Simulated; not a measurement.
# How much light does one layer of HfS₂ absorb?

A sheet of HfS₂, a = 3.654 Å in the plane. Its cell was built from a single layer of TiS₂, with all Ti replaced by Hf. The response was computed with PBE, for independent particles, on a mesh of 12 × 12 × 1 k-points, with Gaussian lines of 0.25 eV full width. The curve is for a free sheet in a vacuum, with light falling on it at a right angle.

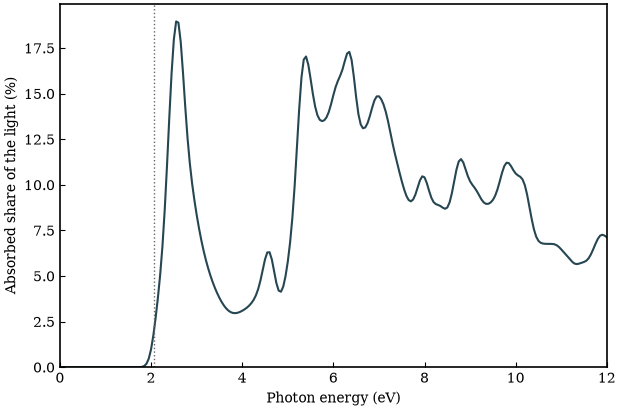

The dotted line marks the smallest vertical gap on the mesh, 2.07 eV. In the range drawn absorption is strongest at 2.5 eV, where the sheet takes up 19.0 % of the light. At 3 eV it absorbs 8.4 %.

Small bumps, above all near the onset, can be left over from the k-mesh. The attraction between electron and hole, which binds excitons especially strongly in sheets, is left out. Local fields are left out too. The smallest gap of all, 1.35 eV on the mesh, is indirect; the weak absorption that sets in there needs phonons and is missing here. Two errors of the gap work against each other: PBE as a rule makes it too small, and leaving out spin–orbit coupling, which is sizeable for Hf, as a rule makes it too large.

The run (SCF and optical response, PBE, HfS2, 3 atoms, k-mesh 7×7×1, cutoff 420 eV, dense mesh 12×12×1) took 39 s on 4 threads of Arm Neoverse V2, shared host.
